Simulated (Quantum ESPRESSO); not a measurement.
# Simulated emission lines of SnO monolayer stretched by 1 %

SnO monolayer stretched by 1 %, a = 3.837 Å in the plane. Computed with PBEsol in Quantum ESPRESSO (a plane-wave cutoff of 544 eV and 8 × 8 × 1 k-points). Each emission line was made from the density of states around the emitting atom, broadened by 0.3 eV (Gaussian, full width), by the core hole's lifetime and by 0.08 eV more for each eV of depth, for the lifetime of the hole that is left in the band, without transition matrix elements; energies count from the valence-band top, not from the core level.

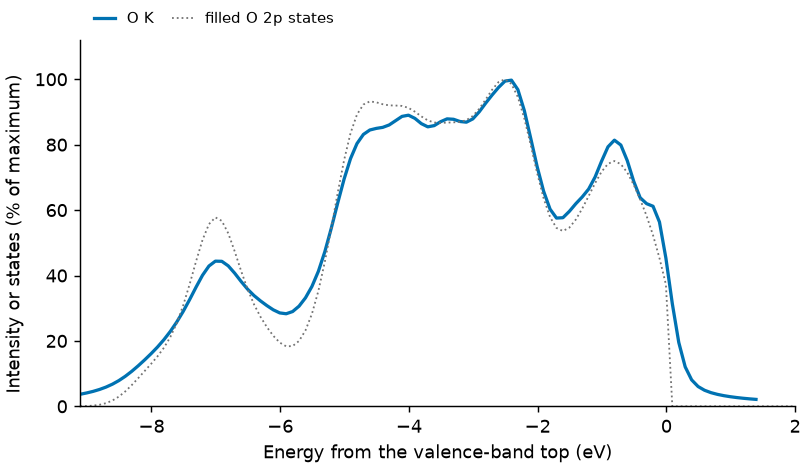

Maxima of at least 15 % of a line's height: O K at −7.0 eV (45 %), −4.0 eV (89 %), −3.4 eV (88 %), −2.4 eV (100 %) and −0.8 eV (81 %). Each line shows only some of the states around its own atom: O K the p states of O.

Wall times in the study that this comes from, which may hold more runs than are used here (PBEsol, SnO, 4 atoms, k-mesh 8×8×1, cutoff 544.2 eV), all on 4 MPI ranks of Arm Neoverse V2, shared host:

| program | run | wall time |
| --- | --- | --- |
| Quantum ESPRESSO's pw.x | SCF | 66 s |
| Quantum ESPRESSO's projwfc.x | projections | 1.3 s |

Each time is that of one step. Some steps read the files of earlier runs, which need not all be listed here.

[This study's Quantum ESPRESSO runs used version 7.5.]
